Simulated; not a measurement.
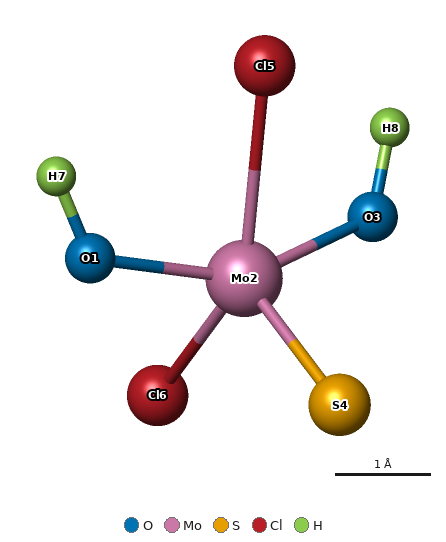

Fig. 1: The structure as given in the input (ball-and-stick view, seen at a tilt; atoms are numbered from 1 in the order of the input). Sticks mark near contacts. Bond lengths as drawn: Cl–Mo 2.26 to 2.40 Å, H–O 0.96 Å, Mo–O 1.85 Å and Mo–S 2.08 Å.

**Run report: MoH$_{2}$SCl$_{2}$O$_{2}$, molecular dynamics (part 1 of 3)**

MoH$_{2}$SCl$_{2}$O$_{2}$, SMILES [OH][Mo]([OH])(=[S])([Cl])[Cl], computed with RKS BLYP-d4/def2-SVP.

The geometry comes from this level: PBE0-D4/def2-TZVP. Figures and captions count atoms from 1; the log counts them from 0 in places.

## The input
```yaml
crystal:
  periodic: [false, false, false]
  atoms:
    - {symbol: O, position_ang: [-1.460179, 1.024475, 0.008896]}
    - {symbol: Mo, position_ang: [0.078901, 0.080464, -0.394506]}
    - {symbol: O, position_ang: [1.612111, -0.813666, 0.127300]}
    - {symbol: S, position_ang: [-0.427846, -0.880445, -2.162445]}
    - {symbol: Cl, position_ang: [-0.733504, -1.155006, 1.491790]}
    - {symbol: Cl, position_ang: [1.217132, 1.944382, -0.981730]}
    - {symbol: H, position_ang: [-1.910397, 0.956434, 0.857583]}
    - {symbol: H, position_ang: [1.715984, -1.213738, 0.997210]}
basis:
  gaussian: {orbitals: def2-SVP}
hamiltonian: {xc: {name: BLYP}, dispersion: d4}
md: {timestep: 1 fs, n_steps: 50, ensemble: nvt_langevin, temperature: 1500, initial_velocities: maxwell_boltzmann, friction: 0.01, seed: 346}
```

Hardware: 4 threads of Arm Neoverse V2, 23 GiB of memory available, shared host.

Run as:
```bash
dft run in.yaml --threads 4 --pin off --events-out ev --progress --plain --max-ram 11315MiB
```

## Output
```
Functional definition: BLYP
  name "BLYP"
  cite "Becke, Phys. Rev. A 38, 3098 (1988) doi:10.1103/PhysRevA.38.3098"
  cite "Lee, Yang & Parr, Phys. Rev. B 37, 785 (1988) doi:10.1103/PhysRevB.37.785"
  parameter beta = 0.0042
  parameter a = 0.04918
  parameter b = 0.132
  parameter c = 0.2533
  parameter d = 0.349
  exchange = b88_x(beta = beta)
  correlation = lyp_c(a = a, b = b, c = c, d = d)
1300 factors; their error is unknown
mean field evaluation 1: about -41839.6902 eV, gradient 8.4e1 eV
mean field evaluation 2: about -41568.2441 eV, gradient 2.9e2 eV
mean field evaluation 4: about -41813.6256 eV, gradient 1.3e2 eV
mean field evaluation 8: about -41852.9012 eV, gradient 3.7e0 eV
mean field evaluation 16: about -41852.8703 eV, gradient 7.3e-2 eV
mean field -41852.87034081 eV, -1538.0646161303 hartree, gradient 4.7e-5 eV, S^2 0.000000; 0 other end points of the search recorded, 0 dependent functions left out
the calculation of the forces begins
reference -41852.87075772 eV, -1538.0646314515 hartree; 41, 41 occupied and 82, 82 virtual orbitals, 1300 factors
md step     0: t =     0.00 fs  T =  1312.5 K  F+E_penalty+E_count = -41853.58161402 eV  E_kin = 1.357230 eV  (36 SCF iters)
these checks for a lower state are left out or cut short: starts, cluster_reference, orbital_swaps, neighbouring_geometries, increment
1300 factors; their error is unknown
mean field -41852.89683084 eV, -1538.0655896210 hartree, gradient 1.6e-5 eV, S^2 0.000000; 0 other end points of the search recorded, 0 dependent functions left out
the calculation of the forces begins
reference -41852.89724779 eV, -1538.0656049435 hartree; 41, 41 occupied and 82, 82 virtual orbitals, 1300 factors
md step     1: t =     1.00 fs  T =  1375.5 K  F+E_penalty+E_count = -41853.60550429 eV  E_kin = 1.422404 eV  (37 SCF iters, 15 dispersion substeps)
[... from here on the SCF iterations and repeated set-up lines of each step are left out, up to the last step ...]
md step     2: t =     2.00 fs  T =  1335.3 K  F+E_penalty+E_count = -41853.55996821 eV  E_kin = 1.380797 eV  (37 SCF iters, 15 dispersion substeps)
md step     3: t =     3.00 fs  T =  1344.5 K  F+E_penalty+E_count = -41853.46443224 eV  E_kin = 1.390362 eV  (37 SCF iters, 15 dispersion substeps)
md step     4: t =     4.00 fs  T =  1300.2 K  F+E_penalty+E_count = -41853.40447118 eV  E_kin = 1.344503 eV  (37 SCF iters, 15 dispersion substeps)
md step     5: t =     5.00 fs  T =  1360.8 K  F+E_penalty+E_count = -41853.40677088 eV  E_kin = 1.407150 eV  (37 SCF iters, 15 dispersion substeps)
md step     6: t =     6.00 fs  T =  1364.2 K  F+E_penalty+E_count = -41853.43471046 eV  E_kin = 1.410684 eV  (37 SCF iters, 15 dispersion substeps)
md step     7: t =     7.00 fs  T =  1354.0 K  F+E_penalty+E_count = -41853.42185986 eV  E_kin = 1.400192 eV  (37 SCF iters, 15 dispersion substeps)
md step     8: t =     8.00 fs  T =  1336.2 K  F+E_penalty+E_count = -41853.36463047 eV  E_kin = 1.381732 eV  (37 SCF iters, 15 dispersion substeps)
md step     9: t =     9.00 fs  T =  1278.1 K  F+E_penalty+E_count = -41853.29168838 eV  E_kin = 1.321653 eV  (37 SCF iters, 15 dispersion substeps)
md step    10: t =    10.00 fs  T =  1253.8 K  F+E_penalty+E_count = -41853.25424797 eV  E_kin = 1.296557 eV  (37 SCF iters, 15 dispersion substeps)
md step    11: t =    11.00 fs  T =  1380.5 K  F+E_penalty+E_count = -41853.21781527 eV  E_kin = 1.427571 eV  (37 SCF iters, 15 dispersion substeps)
md step    12: t =    12.00 fs  T =  1415.7 K  F+E_penalty+E_count = -41853.13823471 eV  E_kin = 1.463998 eV  (37 SCF iters, 15 dispersion substeps)
md step    13: t =    13.00 fs  T =  1413.1 K  F+E_penalty+E_count = -41853.04375806 eV  E_kin = 1.461210 eV  (37 SCF iters, 15 dispersion substeps)
md step    14: t =    14.00 fs  T =  1313.7 K  F+E_penalty+E_count = -41852.97171806 eV  E_kin = 1.358496 eV  (37 SCF iters, 15 dispersion substeps)
md step    15: t =    15.00 fs  T =  1243.1 K  F+E_penalty+E_count = -41852.93581194 eV  E_kin = 1.285427 eV  (37 SCF iters, 15 dispersion substeps)
md step    16: t =    16.00 fs  T =  1130.0 K  F+E_penalty+E_count = -41852.92991404 eV  E_kin = 1.168553 eV  (35 SCF iters, 15 dispersion substeps)
md step    17: t =    17.00 fs  T =  1038.0 K  F+E_penalty+E_count = -41852.89444660 eV  E_kin = 1.073405 eV  (37 SCF iters, 15 dispersion substeps)
md step    18: t =    18.00 fs  T =   996.3 K  F+E_penalty+E_count = -41852.78849122 eV  E_kin = 1.030235 eV  (38 SCF iters, 15 dispersion substeps)
md step    19: t =    19.00 fs  T =   892.4 K  F+E_penalty+E_count = -41852.72001618 eV  E_kin = 0.922785 eV  (48 SCF iters, 15 dispersion substeps)
md step    20: t =    20.00 fs  T =   883.1 K  F+E_penalty+E_count = -41852.72389441 eV  E_kin = 0.913197 eV  (38 SCF iters, 15 dispersion substeps)
md step    21: t =    21.00 fs  T =   809.0 K  F+E_penalty+E_count = -41852.69647558 eV  E_kin = 0.836619 eV  (38 SCF iters, 15 dispersion substeps)
md step    22: t =    22.00 fs  T =   837.9 K  F+E_penalty+E_count = -41852.64006076 eV  E_kin = 0.866426 eV  (38 SCF iters, 15 dispersion substeps)
md step    23: t =    23.00 fs  T =   763.6 K  F+E_penalty+E_count = -41852.61577118 eV  E_kin = 0.789672 eV  (38 SCF iters, 15 dispersion substeps)
md step    24: t =    24.00 fs  T =   827.5 K  F+E_penalty+E_count = -41852.63933511 eV  E_kin = 0.855752 eV  (38 SCF iters, 15 dispersion substeps)
md step    25: t =    25.00 fs  T =   847.4 K  F+E_penalty+E_count = -41852.67041484 eV  E_kin = 0.876262 eV  (37 SCF iters, 15 dispersion substeps)
md step    26: t =    26.00 fs  T =   807.4 K  F+E_penalty+E_count = -41852.67576569 eV  E_kin = 0.834957 eV  (38 SCF iters, 15 dispersion substeps)
md step    27: t =    27.00 fs  T =   732.3 K  F+E_penalty+E_count = -41852.67080661 eV  E_kin = 0.757258 eV  (37 SCF iters, 15 dispersion substeps)
md step    28: t =    28.00 fs  T =   692.8 K  F+E_penalty+E_count = -41852.70833170 eV  E_kin = 0.716439 eV  (37 SCF iters, 15 dispersion substeps)
md step    29: t =    29.00 fs  T =   867.6 K  F+E_penalty+E_count = -41852.74850972 eV  E_kin = 0.897137 eV  (37 SCF iters, 15 dispersion substeps)
md step    30: t =    30.00 fs  T =   852.8 K  F+E_penalty+E_count = -41852.73855734 eV  E_kin = 0.881816 eV  (38 SCF iters, 15 dispersion substeps)
md step    31: t =    31.00 fs  T =   829.2 K  F+E_penalty+E_count = -41852.72214669 eV  E_kin = 0.857412 eV  (37 SCF iters, 15 dispersion substeps)
md step    32: t =    32.00 fs  T =   818.0 K  F+E_penalty+E_count = -41852.76050045 eV  E_kin = 0.845827 eV  (38 SCF iters, 15 dispersion substeps)
md step    33: t =    33.00 fs  T =   896.9 K  F+E_penalty+E_count = -41852.85304426 eV  E_kin = 0.927497 eV  (38 SCF iters, 15 dispersion substeps)
md step    34: t =    34.00 fs  T =  1027.0 K  F+E_penalty+E_count = -41852.93915300 eV  E_kin = 1.062050 eV  (38 SCF iters, 15 dispersion substeps)
md step    35: t =    35.00 fs  T =   987.5 K  F+E_penalty+E_count = -41852.97091048 eV  E_kin = 1.021135 eV  (37 SCF iters, 15 dispersion substeps)
md step    36: t =    36.00 fs  T =  1108.0 K  F+E_penalty+E_count = -41852.96680302 eV  E_kin = 1.145802 eV  (36 SCF iters, 15 dispersion substeps)
md step    37: t =    37.00 fs  T =  1160.6 K  F+E_penalty+E_count = -41852.98843033 eV  E_kin = 1.200102 eV  (36 SCF iters, 15 dispersion substeps)
md step    38: t =    38.00 fs  T =  1261.2 K  F+E_penalty+E_count = -41853.02578891 eV  E_kin = 1.304215 eV  (36 SCF iters, 15 dispersion substeps)
md step    39: t =    39.00 fs  T =  1372.4 K  F+E_penalty+E_count = -41853.02442562 eV  E_kin = 1.419206 eV  (36 SCF iters, 15 dispersion substeps)
md step    40: t =    40.00 fs  T =  1265.3 K  F+E_penalty+E_count = -41852.95410109 eV  E_kin = 1.308392 eV  (37 SCF iters, 15 dispersion substeps)
md step    41: t =    41.00 fs  T =  1244.1 K  F+E_penalty+E_count = -41852.87968315 eV  E_kin = 1.286511 eV  (35 SCF iters, 15 dispersion substeps)
md step    42: t =    42.00 fs  T =  1218.8 K  F+E_penalty+E_count = -41852.85213115 eV  E_kin = 1.260326 eV  (35 SCF iters, 15 dispersion substeps)
md step    43: t =    43.00 fs  T =  1035.5 K  F+E_penalty+E_count = -41852.84372524 eV  E_kin = 1.070777 eV  (35 SCF iters, 15 dispersion substeps)
md step    44: t =    44.00 fs  T =   947.0 K  F+E_penalty+E_count = -41852.80837443 eV  E_kin = 0.979318 eV  (35 SCF iters, 15 dispersion substeps)
md step    45: t =    45.00 fs  T =   990.5 K  F+E_penalty+E_count = -41852.71015468 eV  E_kin = 1.024243 eV  (35 SCF iters, 15 dispersion substeps)
md step    46: t =    46.00 fs  T =   993.1 K  F+E_penalty+E_count = -41852.60824744 eV  E_kin = 1.026916 eV  (36 SCF iters, 15 dispersion substeps)
md step    47: t =    47.00 fs  T =  1025.4 K  F+E_penalty+E_count = -41852.59354617 eV  E_kin = 1.060370 eV  (35 SCF iters, 15 dispersion substeps)
md step    48: t =    48.00 fs  T =  1133.4 K  F+E_penalty+E_count = -41852.59032713 eV  E_kin = 1.172060 eV  (35 SCF iters, 15 dispersion substeps)
md step    49: t =    49.00 fs  T =  1147.2 K  F+E_penalty+E_count = -41852.53399252 eV  E_kin = 1.186246 eV  (36 SCF iters, 15 dispersion substeps)
these checks for a lower state are left out or cut short: starts, cluster_reference, orbital_swaps, neighbouring_geometries, increment
1300 factors; their error is unknown
mean field -41851.77500581 eV, -1538.0243633114 hartree, gradient 1.1e-5 eV, S^2 0.000000; 0 other end points of the search recorded, 0 dependent functions left out
the calculation of the forces begins
reference -41851.77543140 eV, -1538.0243789518 hartree; 41, 41 occupied and 82, 82 virtual orbitals, 1300 factors
1300 factors; their error is unknown
mean field evaluation 416: about -41851.8390 eV, gradient 1.3e-1 eV
mean field -41851.77500581 eV, -1538.0243633114 hartree, gradient 1.6e-5 eV, S^2 0.000000; 1 other end points of the search recorded, 0 dependent functions left out
the calculation of the forces begins
reference -41851.77543140 eV, -1538.0243789518 hartree; 41, 41 occupied and 82, 82 virtual orbitals, 1300 factors
md step    50: t =    50.00 fs  T =  1174.7 K  F+E_penalty+E_count = -41852.46330123 eV  E_kin = 1.214684 eV  (39 SCF iters, 15 dispersion substeps)
```

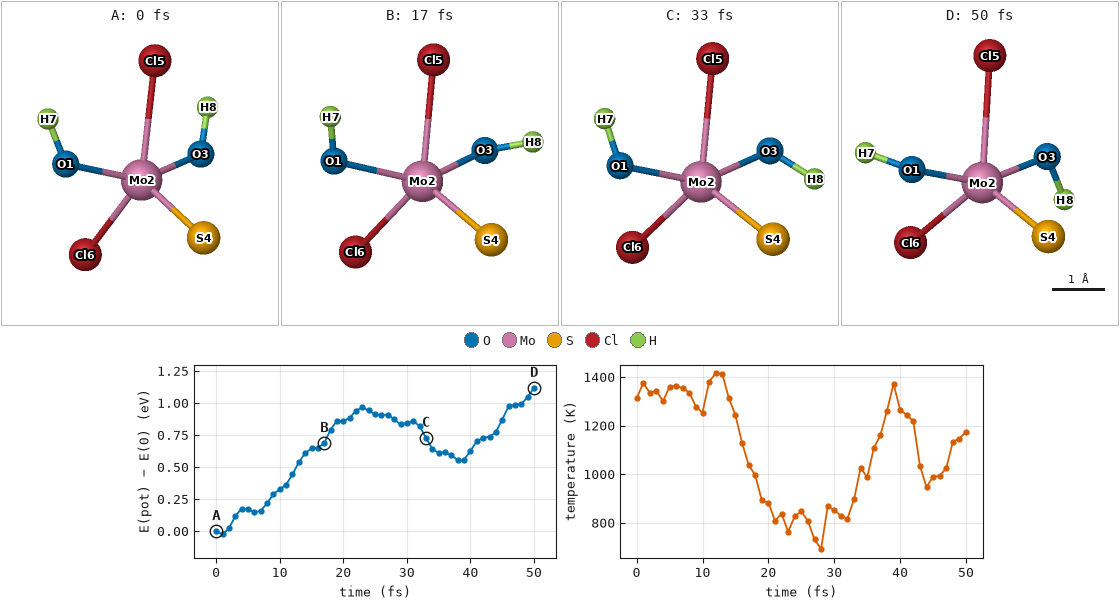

Fig. 2: Frames of the molecular dynamics (ball-and-stick, seen at a tilt) above the curves, on which the letters mark them. The trajectory kept here has 51 frames over 50 fs. The temperature starts at 1312 K, ranges from 693 to 1416 K and averages 1017 K over the second half. The potential energy ends 1.118 eV above its first value. After an unweighted best fit of the last frame on the first, the root-mean-square displacement is 0.65 Å, and H8 has moved furthest (1.31 Å).

```
Total energy: -41852.46372683 eV, -1538.0496733422 hartree
Atom 0 at    -1.360551     0.961210    -0.300682 Å, force    -3.670186     3.043188    -0.052581 eV/Å
Atom 1 at     0.146293     0.090888    -0.446742 Å, force     2.202546    -1.458985     1.253467 eV/Å
Atom 2 at     1.567837    -0.900542     0.190525 Å, force     3.888212     0.244955    -0.453666 eV/Å
Atom 3 at    -0.176949    -1.036474    -2.173667 Å, force    -0.282245    -0.361217    -1.451242 eV/Å
Atom 4 at    -0.774483    -0.990470     1.621941 Å, force     0.229442     0.231873    -0.739780 eV/Å
Atom 5 at     1.362452     2.184847    -0.553595 Å, force    -0.247178    -0.966770    -0.270910 eV/Å
Atom 6 at    -1.681703     1.696697     0.255036 Å, force    -0.337318    -0.160283     0.358099 eV/Å
Atom 7 at     2.406277    -0.765390    -0.431567 Å, force    -1.783272    -0.572761     1.356612 eV/Å
Dipole moment:     0.024699     0.350552    -0.285096 e Å
```

## Trajectory as extended XYZ (Å, eV, eV/Å), 51 frames, from step=0 to step=50
```
8
Properties=species:S:1:pos:R:3:forces:R:3 step=0 time_fs=0.0 energy=-41853.58161 temperature=1312.5
O    -1.4602    1.0245    0.0089   -0.5655   0.6322  -0.5186
Mo    0.0789    0.0805   -0.3945    0.1954   0.3669   0.5587
O     1.6121   -0.8137    0.1273    0.8517  -0.2182  -0.4616
S    -0.4278   -0.8804   -2.1624   -0.3942  -0.7458  -1.3527
Cl   -0.7335   -1.1550    1.4918   -0.2517  -0.3877   0.5657
Cl    1.2171    1.9444   -0.9817    0.4554   0.7465  -0.2419
H    -1.9104    0.9564    0.8576   -0.4270  -0.0284   0.7143
H     1.7160   -1.2137    0.9972    0.1358  -0.3654   0.7362
8
Properties=species:S:1:pos:R:3:forces:R:3 step=1 time_fs=1.0 energy=-41853.60550 temperature=1375.5
O    -1.4688    1.0346    0.0154   -0.5703   0.3403  -0.0460
Mo    0.0795    0.0782   -0.3968   -0.2937   0.8294   0.5543
O     1.6046   -0.8093    0.1236    1.1573  -0.8271   0.4897
S    -0.4280   -0.8905   -2.1661   -0.3845  -0.6743  -1.2340
Cl   -0.7282   -1.1511    1.4928   -0.2810  -0.4212   0.5590
Cl    1.2203    1.9514   -0.9738    0.3839   0.6330  -0.2304
H    -1.9696    0.9406    0.8496   -0.0228  -0.0053   0.0812
H     1.6992   -1.2953    0.9747    0.0111   0.1250  -0.1739
8
Properties=species:S:1:pos:R:3:forces:R:3 step=2 time_fs=2.0 energy=-41853.55997 temperature=1335.3
O    -1.4762    1.0443    0.0227   -0.7969   0.0227   0.5715
Mo    0.0801    0.0759   -0.3992   -0.7165   1.2525   0.5466
O     1.5965   -0.8068    0.1195    1.4708  -1.7328   1.5830
S    -0.4274   -0.8996   -2.1699   -0.3834  -0.6142  -1.1334
Cl   -0.7227   -1.1480    1.4945   -0.3129  -0.4524   0.5515
Cl    1.2240    1.9586   -0.9654    0.3139   0.5200  -0.2166
H    -2.0277    0.9221    0.8461    0.5439   0.0819  -0.6748
H     1.6816   -1.3823    0.9551   -0.1189   0.9224  -1.2278
8
Properties=species:S:1:pos:R:3:forces:R:3 step=3 time_fs=3.0 energy=-41853.46443 temperature=1344.5
O    -1.4828    1.0550    0.0304   -0.9838  -0.2933   0.9702
Mo    0.0806    0.0736   -0.4017   -1.0764   1.6668   0.5651
O     1.5886   -0.8059    0.1169    1.6810  -2.4723   2.1616
S    -0.4258   -0.9079   -2.1728   -0.3944  -0.5762  -1.0671
Cl   -0.7173   -1.1450    1.4968   -0.3465  -0.4786   0.5348
Cl    1.2276    1.9665   -0.9567    0.2443   0.3990  -0.2000
H    -2.0806    0.9049    0.8392    1.0318   0.1883  -1.1969
H     1.6583   -1.4647    0.9243   -0.1560   1.5662  -1.7676
8
Properties=species:S:1:pos:R:3:forces:R:3 step=4 time_fs=4.0 energy=-41853.40447 temperature=1300.2
O    -1.4897    1.0662    0.0387   -0.9132  -0.5578   0.9562
Mo    0.0812    0.0707   -0.4039   -1.3745   2.0555   0.5787
O     1.5824   -0.8071    0.1165    1.7699  -2.8507   2.1917
S    -0.4239   -0.9156   -2.1762   -0.3993  -0.5348  -0.9836
Cl   -0.7124   -1.1421    1.4990   -0.3815  -0.4980   0.5044
Cl    1.2310    1.9756   -0.9482    0.1642   0.2533  -0.1741
H    -2.1248    0.8889    0.8205    1.2454   0.2557  -1.2984
H     1.6341   -1.5358    0.8743   -0.1109   1.8768  -1.7749
```

Cost: the run behind this (8 atoms in its input) needed 83 s of wall time on 4 threads of Arm Neoverse V2. The machine was shared, and the program was a development build.
